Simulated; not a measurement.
# Ir: Eliashberg function

Iridium (Ir), cubic, space group Fm3̄m (No. 225); a = 3.871 Å. Computed with PBE: phonons by linear response on 8 × 8 × 8 wavevectors and couplings interpolated to a 44 × 44 × 44 mesh, at the computed lattice constants.

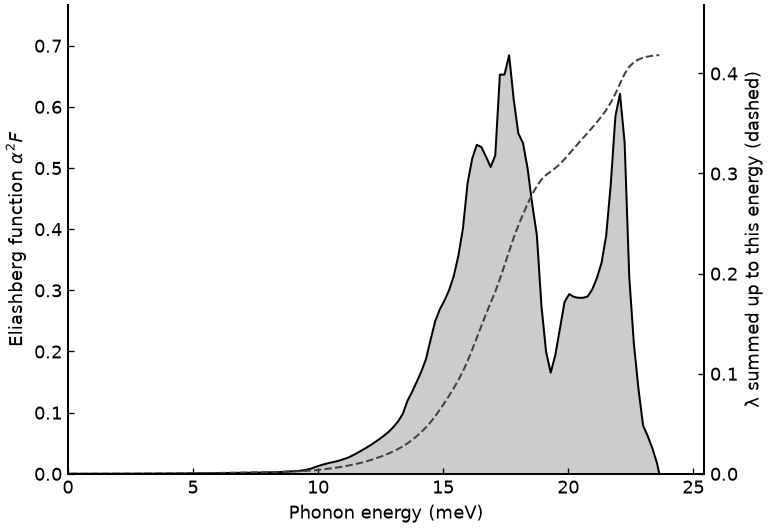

α²F counts the phonons at each energy, weighted by how strongly they scatter electrons at the Fermi level; λ is twice the integral of α²F(ω)/ω. The dashed line ends at λ = 0.42. Half of it comes from phonons under 17.5 meV. The logarithmic mean of the phonon energies, weighted by the coupling, is 17.3 meV. The density of states at the Fermi level is 0.47 per eV, spin and cell. Halving the mesh of the coupling within this run changes λ by 2 %, so it is settled no better than that.

Spin–orbit coupling is left out; with Ir in the crystal it can change these values noticeably.

Run time: 7.3 min on 1 × NVIDIA GB200 (shared by up to 2 runs) with 16 threads of Arm Neoverse V2, shared host (DFPT phonons and electron-phonon coupling, PBE, Ir, 1 atom, k-mesh 24×24×24, cutoff 420 eV, q-mesh 8×8×8, dense mesh 44×44×44).
